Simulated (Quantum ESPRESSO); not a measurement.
# Infrared lines of AlAs

AlAs in the cubic space group F4̄3m, with a = 5.624 Å. Zone-centre modes computed with LDA in Quantum ESPRESSO (a plane-wave cutoff of 1088 eV and 8 × 8 × 8 k-points), at the computed lattice constants. Each line is drawn with a width of 12 cm⁻¹, chosen for the plot; the lines are those of transverse modes, and the longitudinal ones of polar modes lie higher.

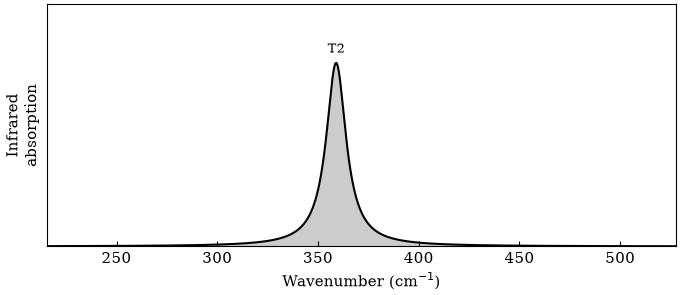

With two atoms in the primitive cell there are 3 optical modes. The two transverse ones lie at 359.0 cm⁻¹; the longitudinal one is lifted by its electric field.

Wall times in the study that this comes from, which may hold more runs than are used here (LDA, AlAs, 2 atoms, k-mesh 8×8×8, cutoff 80 Ry), on shared hosts:

| program | run | hardware | wall time |
| --- | --- | --- | --- |
| Quantum ESPRESSO's pw.x | SCF | 4 MPI ranks of Intel Xeon 6975P-C (Granite Rapids) | 4.5 s |
| Quantum ESPRESSO's ph.x | phonons by linear response | 4 MPI ranks of Intel Xeon 6975P-C (Granite Rapids) | 83 s |
| Quantum ESPRESSO's dynmat.x | zone-centre modes, IR and Raman | 1 thread of Intel Xeon 6975P-C (Granite Rapids) | 0.66 s |

Each time is that of one step. Some steps read the files of earlier runs, which need not all be listed here.

[This study's Quantum ESPRESSO runs used version 7.5.]
